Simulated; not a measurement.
**CH₂NaSi: single-point calculation**

CH₂NaSi, multiplicity 2, computed with UHF-CCSD(T), frozen core/def2-TZVPP.

The geometry comes from this level: PBE0-D4/def2-TZVP.

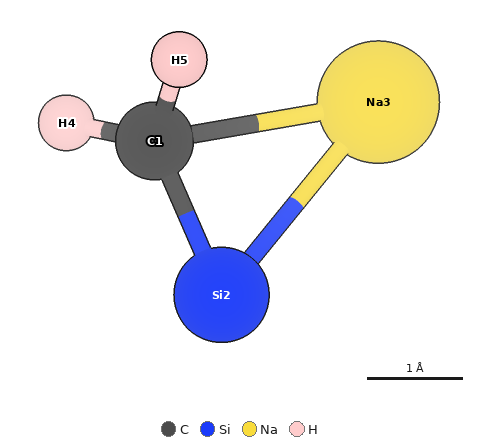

*The structure as given in the input (ball-and-stick view, seen at a tilt; atoms are numbered from 1 in the order of the input). Sticks mark near contacts.*

Bond lengths as drawn: C–H 1.09 to 1.10 Å, C–Na 2.50 Å, C–Si 1.77 Å and Na–Si 2.76 Å.

## Input file
```yaml
crystal:
  periodic: [false, false, false]
  atoms:
    - {symbol: C, position_ang: [-0.319936, 0.302734, -0.215049]}
    - {symbol: Si, position_ang: [-1.018511, -1.139410, 0.543376]}
    - {symbol: Na, position_ang: [1.732584, -0.893773, 0.576753]}
    - {symbol: H, position_ang: [-0.577170, 0.615461, -1.230241]}
    - {symbol: H, position_ang: [0.183033, 1.114990, 0.325159]}
basis:
  gaussian: {orbitals: def2-TZVPP}
magnetization: {spin_polarized: true, initial_magnetization: 1}
correlation: {method: ccsd_t}
scf: {omitted_lower_state_checks: [cluster_reference]}
```

Launched with:
```bash
dft run in.yaml --threads 2 --pin off --events-out ev --progress --plain --max-ram 4352MiB
```

## The program's output
```
Functional definition: HF
  name "HF"
  cite "Fock, Z. Phys. 61, 126 (1930) doi:10.1007/BF01340294"
  parent pbe
  exchange = exact_x
  correlation = 0
these checks for a lower state are left out or cut short: cluster_reference
876 factors; integrals over basis functions are off by at most 8.8e-4 eV
mean field evaluation 1: about -13323.6459 eV, gradient 2.5e1 eV
mean field evaluation 2: about -13323.6485 eV, gradient 2.5e1 eV
mean field evaluation 4: about -13327.1711 eV, gradient 2.2e0 eV
mean field evaluation 8: about -13327.2579 eV, gradient 2.2e-1 eV
mean field evaluation 16: about -13327.2954 eV, gradient 2.8e-1 eV
mean field evaluation 32: about -13327.2654 eV, gradient 5.5e-1 eV
mean field evaluation 64: about -13323.6473 eV, gradient 2.5e1 eV
mean field evaluation 96: about -13327.2398 eV, gradient 2.0e-1 eV
mean field -13327.30037071 eV, -489.7692550551 hartree, gradient 2.9e-6 eV, S^2 0.972909; 7 other end points of the search recorded, 0 dependent functions left out
7 core orbitals not correlated: weight in the atoms' cores, before any rotation towards them, 1.000 or more for the frozen orbitals, at most 0.000 for the correlated occupied ones
reference -13327.30037071 eV, -489.7692550551 hartree; 10, 9 occupied and 116, 117 virtual orbitals, 876 factors
second order -11.71721868 eV of doubles, -0.00000000 eV of singles
cycle   1  -12.20191263 eV  change   -4.8e-1 eV  update   9.7e-2
cycle   2  -12.56864478 eV  change   -3.7e-1 eV  update   4.3e-2
cycle   3  -12.66796641 eV  change   -9.9e-2 eV  update   3.2e-2
cycle   4  -12.68440811 eV  change   -1.6e-2 eV  update   1.9e-2
cycle   5  -12.69440568 eV  change   -1.0e-2 eV  update   8.7e-3
cycle   6  -12.70008849 eV  change   -5.7e-3 eV  update   4.0e-3
cycle   7  -12.70042319 eV  change   -3.3e-4 eV  update   1.7e-3
cycle   8  -12.70104438 eV  change   -6.2e-4 eV  update   1.1e-3
cycle   9  -12.70115042 eV  change   -1.1e-4 eV  update   7.6e-4
cycle  10  -12.70095552 eV  change    1.9e-4 eV  update   4.8e-4
cycle  11  -12.70120015 eV  change   -2.4e-4 eV  update   2.7e-4
cycle  12  -12.70118033 eV  change    2.0e-5 eV  update   1.4e-4
cycle  13  -12.70117615 eV  change    4.2e-6 eV  update   6.0e-5
cycle  14  -12.70117645 eV  change   -2.9e-7 eV  update   2.9e-5
cycle  15  -12.70115514 eV  change    2.1e-5 eV  update   1.5e-5
```

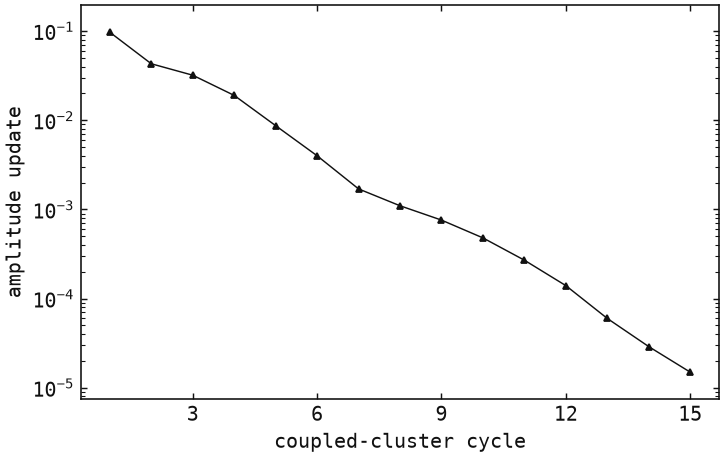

*Convergence of the coupled-cluster equations: amplitude update against the coupled-cluster cycle.*

The residual falls at every step.

```
perturbative correction -0.49460133 eV, -0.0181762635 hartree
Total energy: -13340.49612718 eV, -490.2541901609 hartree
Checks for a lower state left out: cluster_reference
```

## Results in brief

```csv
quantity,value
outcome,converged
total energy,−13340.4961 eV
mean-field energy,−13327.3004 eV
CCSD correlation,−12.7012 eV
(T) correction,−0.4946 eV
T1 diagnostic,0.038
⟨S²⟩,0.973
SCF solution under orbital rotations,stable
hardware,"2 threads of Arm Neoverse V2, 23 GiB of memory available, shared host"
wall time,51 s (CPU time 1.7 min)
peak memory,1.6 GiB
```

## Notes

⟨S²⟩ is 0.97 against 0.75 for a pure state: the solution is spin-contaminated.
